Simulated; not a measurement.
Wannier-function calculation, with input and output: CuTe

System: CuTe (Pmmn, 4 atoms in the cell).
Method: maximally localised Wannier functions of PBE bands, plane waves, PAW, no spin polarisation.

The structure derives from an entry of the Crystallography Open Database. The geometry comes from this level: r2scan-rvv10. It belongs to a series of runs on one base structure; here: anion p. Figures and captions count atoms from 1; the log counts them from 0 in places.

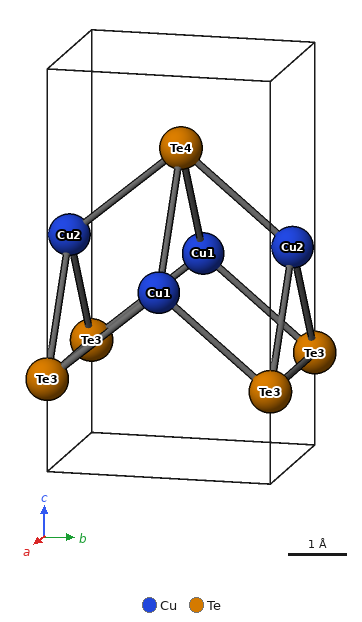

**Figure 1.** The structure (ball-and-stick view of the cell of the calculation, seen slightly off an axis; atoms are numbered from 1 in the order of the input).

Input file
```yaml
crystal:
  lattice:
    - [3.1484250594, 0.0, 0.0]
    - [0.0, 3.9940389133, 0.0]
    - [0.0, 0.0, 7.1697918277]
  atoms:
    - { symbol: Cu, position: [0.0, 0.5, 0.4599832837] }
    - { symbol: Cu, position: [0.5, 0.0, 0.5400167163] }
    - { symbol: Te, position: [0.0, 0.0, 0.2295536635] }
    - { symbol: Te, position: [0.5, 0.5, 0.7704463365] }
kpoints:
  mp_grid: { grid: [6, 6, 4] }
  band_path:
    path:
      - [[0.0, 0.0, 0.0], [0.5, 0.0, 0.0], [0.5, 0.5, 0.0], [0.0, 0.5, 0.0], [0.0, 0.0, 0.0], [0.0, 0.0, 0.5], [0.5, 0.0, 0.5], [0.5, 0.5, 0.5], [0.0, 0.5, 0.5], [0.0, 0.0, 0.5]]
      - [[0.5, 0.0, 0.0], [0.5, 0.0, 0.5]]
      - [[0.0, 0.5, 0.0], [0.0, 0.5, 0.5]]
      - [[0.5, 0.5, 0.0], [0.5, 0.5, 0.5]]
    npoints: 10
hamiltonian:
  xc: pbe
scf:
  occupations: { method: fermi_dirac, width: 0.02 }
  n_extra_bands: 6
output:
  forces: false
  stress: false
  eigenvalues: true
  wannier:
    kmesh: [6, 4, 2]
    projections: [{ species: Te, l: p, shell: 5 }]
    minimise: true
    write_hr: true
    conv_tol: 1.0e-08
    max_iter: 3000
  write_density: true
  write_potential: true
  elf: true
  volumetric_format: npy
```

File wannier.win
```
! dft wannier90 interface
! projections by site (counted from 0) and shell: 2 5P, 3 5P
! states of the run's bands (counted from 1): combinations of 21-38
! their least projectability: 0.5151
num_bands = 6
num_wann  = 6
num_iter  = 2000
conv_tol = 1e-8
conv_window = 5
guiding_centres = true
write_hr = true

begin unit_cell_cart
Ang
             3.1484250594                      0.0                      0.0
                      0.0             3.9940389133                      0.0
                      0.0                      0.0             7.1697918277
end unit_cell_cart

begin atoms_frac
Cu                       0.0                      0.5             0.4599832837
Cu                       0.5                      0.0             0.5400167163
Te                       0.0                      0.0             0.2295536635
Te                       0.5                      0.5             0.7704463365
end atoms_frac

mp_grid = 6 4 2
```

Machine: 4 threads of Arm Neoverse V1, 24 GiB of memory available, shared host.

Launched with:
```bash
dft run input.yaml --threads 4 --pin off --max-ram 3686MiB --backend cpu --events-out ev --progress --plain --runs-dir out
```

Output
```
scf.n_extra_bands = 6 over 35 filled bands (N_el = 70.0): the run solves 41 bands
Engine: dft, aarch64-unknown-linux-gnu
Pseudopotentials: kind: paw
Pseudopotential: Cu, paw, valence charge 19, recommended cutoff 420 eV (normal), Cu.paw
Pseudopotential: Te, paw, valence charge 16, recommended cutoff 420 eV (normal), Te.paw
Functional definition: PBE
  parameter kappa = 0.804
  parameter beta = 0.06672455060314922
  exchange = pbe_x(kappa = kappa, mu = beta*pi^2/3)
  correlation = pbe_c(beta = beta)
Crystal: 4 atoms, lattice volume = 90.160 Å³
Basis set: ecut = 420 eV, 1777 PW (Γ)
Bands: 41, of which v1, the nominal top of the filled ones, is band 35 counted from 1 (34 counted from 0)
Symmetry: 8 space group operations
Space group: Pmmn (ITA 59), of the structure as read, at distance tolerance 4.5e-5 Å
k-points: 48 of 144
Non-local potential: Cu, projectors of the file, l = 0: 3, l = 1: 2, l = 2: 3, l = 3: 1
Non-local potential: Te, projectors of the file, l = 0: 2, l = 1: 2, l = 2: 2, l = 3: 2
PAW form: soft (Blöchl's): semilocal exchange-correlation on the pseudo side does not see the compensation charge
PAW one-centre angular grid: Cu, 590 points (default); XC on 64 Gauss nodes
PAW one-centre angular grid: Te, 590 points (default); XC on 64 Gauss nodes
Initial density: superposition of atomic densities (neutral atoms: chi_scale 0, normalization atom), corrected by the library's trained network
Initial wavefunctions: pseudopotential atomic-orbital guess
Functional: x = pbe(κ = 0.804, μ = 0.2195149727645171), c = pbe(β = 0.06672455060314922)
SCF iter   1: F=—  HF=-27210.356300 eV  |F-HF|=—  |Δ(HF+E_count)|=         —  Δρ=2.63e-3  dr2=7.06e-3  ethr=1.77e-3  ⟨swp⟩=7.0  Hψ=7958  notcnv=0  defer=1
preconditioner: auto → LDOS  [insulator: Δε(μ)=0.094 eV  Ē_g=8.112 eV  σ=0.020 eV  W_gap=0.79  n_scr=24 (ndim 8)  ℏωp=22.8 eV  f_vac=0.102  D(μ)=0.86/eV (n_scr^D=2)  ε∞_Penn≈8.9  β→1.0]
SCF iter   2: F=—  HF=-27210.355664 eV  |F-HF|=—  |Δ(HF+E_count)|=   6.36e-4  Δρ=1.42e-3  dr2=2.01e-3  ethr=1.01e-5  ⟨swp⟩=2.6  Hψ=3819  notcnv=0  defer=66
SCF iter   3: F=—  HF=-27210.355327 eV  |F-HF|=—  |Δ(HF+E_count)|=   3.36e-4  Δρ=1.12e-3  dr2=8.48e-4  ethr=2.88e-6  ⟨swp⟩=2.0  Hψ=3420  notcnv=0  defer=66
SCF iter   4: F=—  HF=-27210.355188 eV  |F-HF|=—  |Δ(HF+E_count)|=   1.39e-4  Δρ=2.12e-4  dr2=1.04e-4  ethr=1.21e-6  ⟨swp⟩=2.0  Hψ=2470  notcnv=0  defer=66
SCF iter   5: F=—  HF=-27210.355167 eV  |F-HF|=—  |Δ(HF+E_count)|=   2.09e-5  Δρ=1.94e-4  dr2=1.97e-5  ethr=1.49e-7  ⟨swp⟩=2.0  Hψ=3174  notcnv=0  defer=66
SCF iter   6: F=—  HF=-27210.355171 eV  |F-HF|=—  |Δ(HF+E_count)|=   3.63e-6  Δρ=1.63e-5  dr2=1.31e-7  ethr=2.82e-8  ⟨swp⟩=2.0  Hψ=2545  notcnv=0  defer=66
SCF iter   7: F=-27210.355171 eV  HF=-27210.355171 eV  |F-HF|=5.02e-10  |Δ(HF+E_count)|=   9.82e-8  Δρ=2.43e-6  dr2=6.45e-9  ethr=1.43e-10  ⟨swp⟩=7.6  Hψ=6096  notcnv=0
SCF 1 converged in 7 iterations: F = -27210.355171 eV  dr2 = 6.45e-9
  greatest PAW one-centre occupation: 1.000 electrons in one spin orbital (limit 2), on the Cu atom at site 1 (counted from 0), in its partial waves of l = 0
```

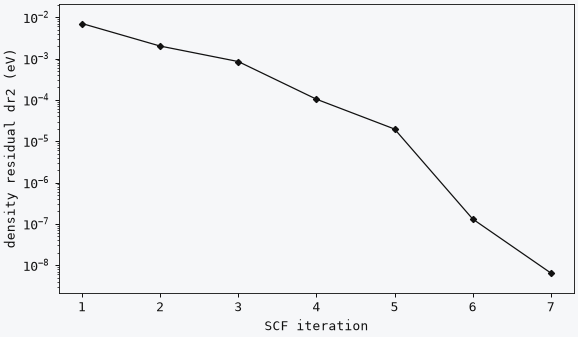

**Figure 2.** Convergence of the self-consistent field: density residual dr2 against the SCF iteration. The residual falls at every step.

```
NSCF: frozen V_eff on 124 k-points
NSCF: frozen V_eff on 26 k-points
WARN: eigensolver did not converge (k=5): 1 band(s) unlocked after 20 sweeps at ethr=2.53e-12 eV (storage-precision floor; scheduled 1.00e-12 eV) (lowest unlocked band 40, counted from 0; max residual 2.22e-4 eV among the unlocked bands, 2.22e-4 eV over every band; other slots of this pass that fall short are told together in one closing line; warning suppressed until the next SCF loop or pass starts)
the Wannier pass solved 26 of the 48 points of its mesh, and has the states at the others by symmetry: states obtained by the crystal's operations at points that were solved too leave a residual of 3.37e-13 eV (read by the count's bands and the next), within 1.67e-5 eV
NSCF: frozen V_eff on 26 k-points
the Wannier pass solved 26 of the 48 points of its mesh, and has the states at the others by symmetry: states obtained by the crystal's operations at points that were solved too leave a residual of 3.39e-13 eV (read by the count's bands and the next), within 1.67e-5 eV
SCF converged after 7 iterations
Free energy (F): -27210.355171 eV
Harris-Foulkes:  -27210.355171 eV  (|F-HF|=5.02e-10)
Internal energy: -27210.353600 eV  (E = F + TS)
E sigma→0 (E₀):  -27210.354385 eV
Entropy (-TS):   -0.001572 eV (-0.393 meV/atom)
Fermi energy:    11.078688 eV
--- Per-component energies (eV) ---
  E_band       = -1398.049409
  E_kinetic    = 962.220695
  E_local      = -16003.912430  (includes V_loc(G=0)·N_el)
  E_nonlocal   = 168.012659
  E_hartree    = 7796.026244
  E_xc         = -427.121325
  E_vxc        = -438.690402  (∫ρ·V_xc dr)
  E_paw        = -12658.190833  (= ΣΔE_a)
  E_vpaw       = -1677.726059  (= ΣTr[D̂ρ^β])
  E_aug_tail   = 0.000166  (compensation charges beyond the density's cutoff)
  E_ewald      = -7047.388775
  E_smearing   = -0.001572  (= −TS)
  E_closure    = -0.000000  (closes the sum)
  Σ components = -27210.355171   (vs F -27210.355171, Δ=0.00e0)
--- Band table (eV; the first three rows and the last of 48) ---
  k-point 0: bands = ["-101.5780", "-101.5710", "-59.0004", "-58.9972", "-58.9884", "-58.9387", "-58.9277", "-58.8997", "-26.2202", "-26.2202", "-26.1466", "-26.1459", "-26.1095", "-26.1092", "-26.0238", "-26.0222", "-26.0163", "-26.0159", "-2.1666", "-1.2442", "4.3430", "6.6761", "6.8494", "7.5677", "7.8905", "7.8985", "7.9466", "8.0105", "8.4770", "8.7500", "8.9047", "9.2611", "9.8801", "11.3160", "12.6979", "12.8088", "13.8589", "14.1612", "14.9953", "15.9711", "18.3007"]
  k-point 1: bands = ["-101.5780", "-101.5710", "-59.0004", "-58.9972", "-58.9884", "-58.9387", "-58.9277", "-58.8997", "-26.2202", "-26.2202", "-26.1466", "-26.1459", "-26.1095", "-26.1093", "-26.0238", "-26.0223", "-26.0162", "-26.0160", "-2.0733", "-1.3902", "4.6822", "6.4697", "6.8174", "7.5677", "7.7002", "8.0017", "8.0082", "8.0957", "8.4770", "8.7496", "8.9743", "9.2611", "9.3130", "11.0536", "12.9117", "13.4612", "13.9876", "14.0012", "15.4545", "15.6117", "18.4507"]
  k-point 2: bands = ["-101.5780", "-101.5710", "-59.0004", "-58.9972", "-58.9884", "-58.9388", "-58.9277", "-58.8997", "-26.2202", "-26.2202", "-26.1466", "-26.1459", "-26.1095", "-26.1093", "-26.0237", "-26.0223", "-26.0161", "-26.0161", "-1.9151", "-1.5985", "5.2153", "6.0442", "6.7881", "7.5677", "7.6103", "8.0058", "8.0513", "8.2309", "8.4770", "8.7503", "8.8697", "9.0640", "9.2611", "10.7984", "13.0513", "13.8074", "13.8834", "14.2715", "15.6521", "15.9780", "18.3109"]
  k-point 47: bands = ["-101.5744", "-101.5744", "-58.9985", "-58.9985", "-58.9727", "-58.9727", "-58.9083", "-58.9083", "-26.1666", "-26.1666", "-26.1472", "-26.1472", "-26.1298", "-26.1298", "-26.0223", "-26.0223", "-26.0100", "-26.0100", "0.7537", "0.7537", "5.3184", "5.3184", "7.0559", "7.0559", "7.5155", "7.5155", "7.8061", "7.8061", "8.1858", "8.1858", "8.8346", "8.8346", "9.0920", "9.0920", "9.5854", "9.5854", "14.4931", "14.4931", "14.6865", "14.6865", "16.4434"]
Wannier search: line search 1 of at most 3000: gauge-dependent spread (as the search counts it) 0.7730399 Å², largest recent change 1.1e-1 Å² and fall left 1.5e-4 Å² against conv_tol 1.0e-8 Å², 0 stops escaped
```

File rho_z.tsv
```
# z_ang	rho[e/angstrom^3]
# format = dft-planar-average/11
# lattice	3.148425059	0.000000000	0.000000000
# lattice	0.000000000	3.994038913	0.000000000
# lattice	0.000000000	0.000000000	7.169791828
# sites	4
# site	29	0.000000000	1.997019457	3.297984388
# site	29	1.574212530	0.000000000	3.871807439
# site	52	0.000000000	0.000000000	1.645851981
# site	52	1.574212530	1.997019457	5.523939847
0.000000	4.961657e-2
0.149371	5.364409e-2
0.298741	6.596806e-2
0.448112	8.777749e-2
0.597483	1.204967e-1
0.746853	1.651729e-1
0.896224	2.317793e-1
1.045595	3.604524e-1
1.194965	5.815860e-1
1.344336	8.604886e-1
1.493707	1.101599e0
1.643077	1.203457e0
1.792448	1.120611e0
1.941819	8.947568e-1
2.091189	6.281505e-1
2.240560	4.235326e-1
2.389931	3.250219e-1
2.539301	3.197435e-1
2.688672	4.036046e-1
2.838043	6.463485e-1
2.987413	1.161884e0
3.136784	1.898238e0
3.286155	2.417735e0
3.435525	2.403195e0
3.584896	2.267123e0
3.734267	2.403195e0
3.883637	2.417735e0
4.033008	1.898238e0
4.182379	1.161884e0
4.331749	6.463485e-1
4.481120	4.036046e-1
4.630491	3.197435e-1
4.779861	3.250219e-1
4.929232	4.235326e-1
5.078603	6.281505e-1
5.227973	8.947568e-1
5.377344	1.120611e0
5.526715	1.203457e0
5.676085	1.101599e0
5.825456	8.604886e-1
5.974827	5.815860e-1
6.124197	3.604524e-1
6.273568	2.317793e-1
6.422939	1.651729e-1
6.572309	1.204967e-1
6.721680	8.777749e-2
6.871051	6.596806e-2
7.020421	5.364409e-2
```

File wannier.spreads.toml
```
omega_i_ang2 = 25.664897238148356
omega_d_ang2 = 0.05766354791193335
omega_od_ang2 = 0.7151303025844614
omega_total_ang2 = 26.43769108864475
least_projectability = 0.5150838760722541
b_vectors_match_mmn = true
n_iter = 8
converged = true
rejected_fitted_steps = 0

[[wannier]]
r = [1.5742125297026646, 1.9970194566669357, 5.265022193282024]
spread = 3.959288030060577

[[wannier]]
r = [-0.00000000004466525765717728, 0.00000000002840949478380073, 1.904769634421336]
spread = 3.9592880302490543

[[wannier]]
r = [0.00000000001787704227558644, 0.000000000014202163458217742, 2.0683166821637706]
spread = 4.541632029821147

[[wannier]]
r = [1.5742125296951692, 1.99701945666849, 5.101475145549291]
spread = 4.541632029966806

[[wannier]]
r = [1.5742125297235854, 1.997019456656171, 5.166281426482655]
spread = 4.7179254842316425

[[wannier]]
r = [-0.00000000004363214103038742, -0.00000000003800790367355094, 2.0035104011503533]
spread = 4.717925484315551

[[curvature_check]]
after_line_search = 8
omega_tilde_before_ang2 = 0.7727938504963948
krylov_steps = 22
lowest_ritz_value_ang2 = 0.2137720164436932
residual_ang2 = 1.519690015743505e-9
settled = true
outcome = "no-negative-curvature"
```

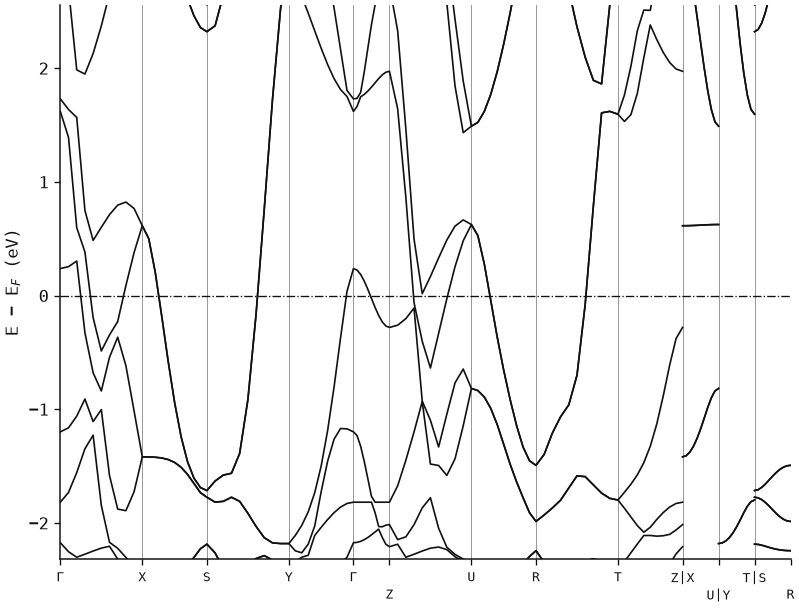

**Figure 3.** Band structure along Γ–X–S–Y–Γ–Z–U–R–T–Z|X–U|Y–T|S–R, with energies from the Fermi level. Bands cross the Fermi level: a metal at this level of theory.

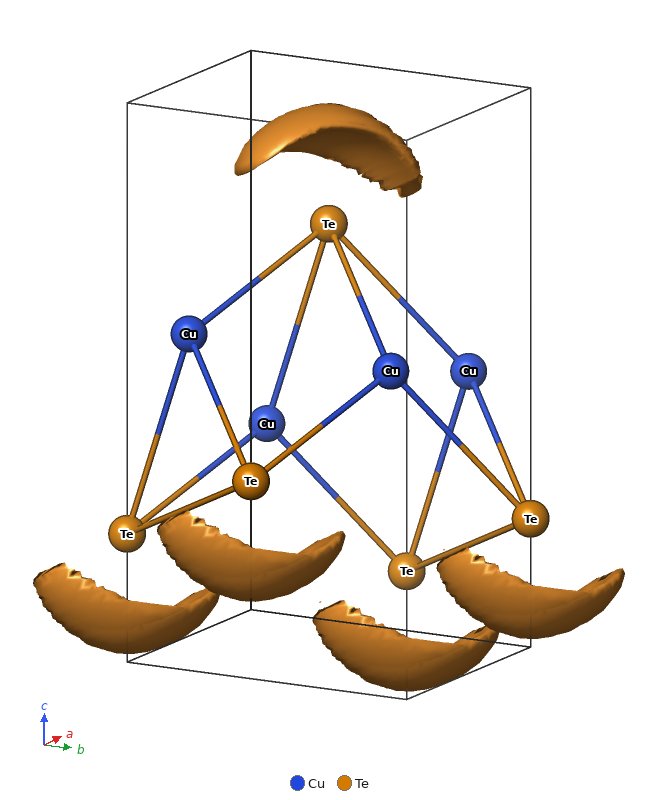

**Figure 4.** Isosurface of the ELF at 0.7 (orange), seen at an oblique angle. Only the valence region is drawn (cores and ρ < 0.01 e/Å³ removed). Sticks mark near contacts. The outline is the cell set on symmetry axes. Profiles from the grid: Cu–Te (2.59 Å): the ELF is about 0.55 at the midpoint. Te–Te (3.15 Å): the ELF is about 0.40 at the midpoint. Core electrons are frozen (PAW), so the fields are smoothed inside the atomic spheres.

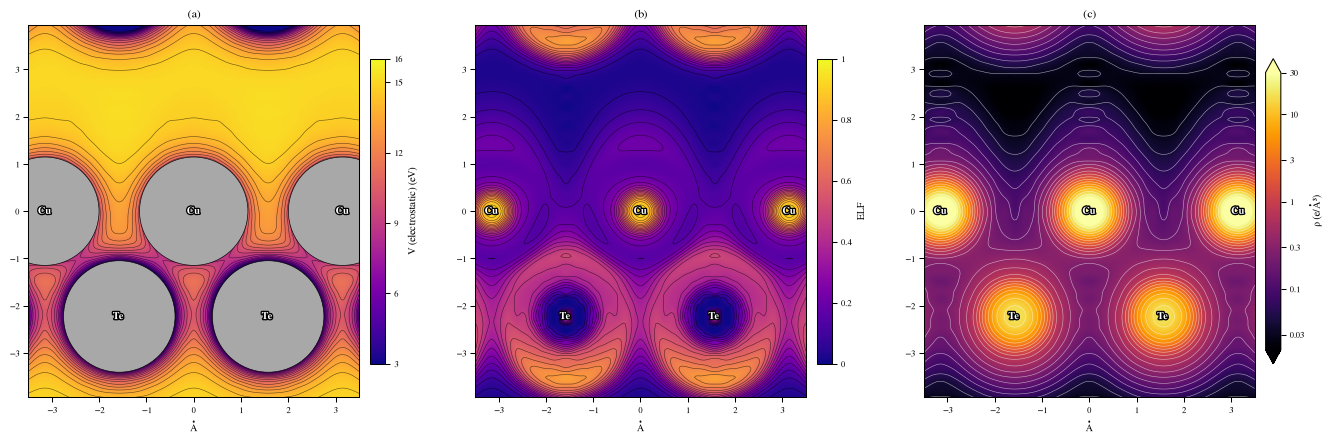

**Figure 5.** (a) electrostatic potential energy of an electron; (b) electron localisation function; (c) valence charge density (pseudo) on the (010) plane of the conventional cell. Grey discs, where drawn, cover atomic cores. The plane passes through Cu and Te nuclei. Te–Te (3.15 Å): the density is about 0.22 e/Å³ at the midpoint; the ELF is about 0.40 at the midpoint. Cu–Te (2.73 Å): ρ at the midpoint is about 0.32 e/Å³; the ELF is about 0.40 at the midpoint. Away from the nuclei the density in this plane falls to 0.02 e/Å³ at its lowest. The strong features right at Cu lie inside the PAW spheres (semicore, d or f shells) and say nothing about bonding. Outside the cores the potential energy rises away from the atoms and is highest about 2.6 Å from the nearest atoms; outside the discs it spans about 11 eV, and its zero is arbitrary.

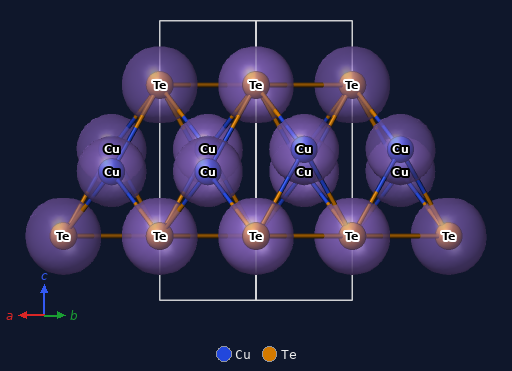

**Figure 6.** Isosurface of the valence charge density (pseudo) at 0.6 e/Å³ (purple), seen along [110]. Sticks mark near contacts. The outline is the cell set on symmetry axes. At this value the density breaks into separate islands; it holds about 80 % of the electrons treated as valence (semicore included). It is pinched off along the Cu–Te (2.59 Å), Te–Te (3.15 Å) and Cu–Te (2.73 Å) contacts. On the grid the lowest density along these lines, outside the cores, is 0.39 e/Å³ (Cu–Te, 2.59 Å), 0.22 e/Å³ (Te–Te, 3.15 Å) and 0.3 e/Å³ (Cu–Te, 2.73 Å).

Results in brief

| quantity | value |
| --- | --- |
| outcome | converged |
| space group (tolerance 0.01 Å) | Pmmn (59) |
| electrons treated | 70 |
| free energy | −27210.3552 eV |
| total spread of the Wannier functions | 26.438 Å² |
| Fermi energy | 11.079 eV |
| band gap | none (metallic) |
| wall time | 10 s (CPU time 40 s) |
| peak memory | 0.56 GiB |

Remarks

The program warns: the eigensolver left some states unconverged.
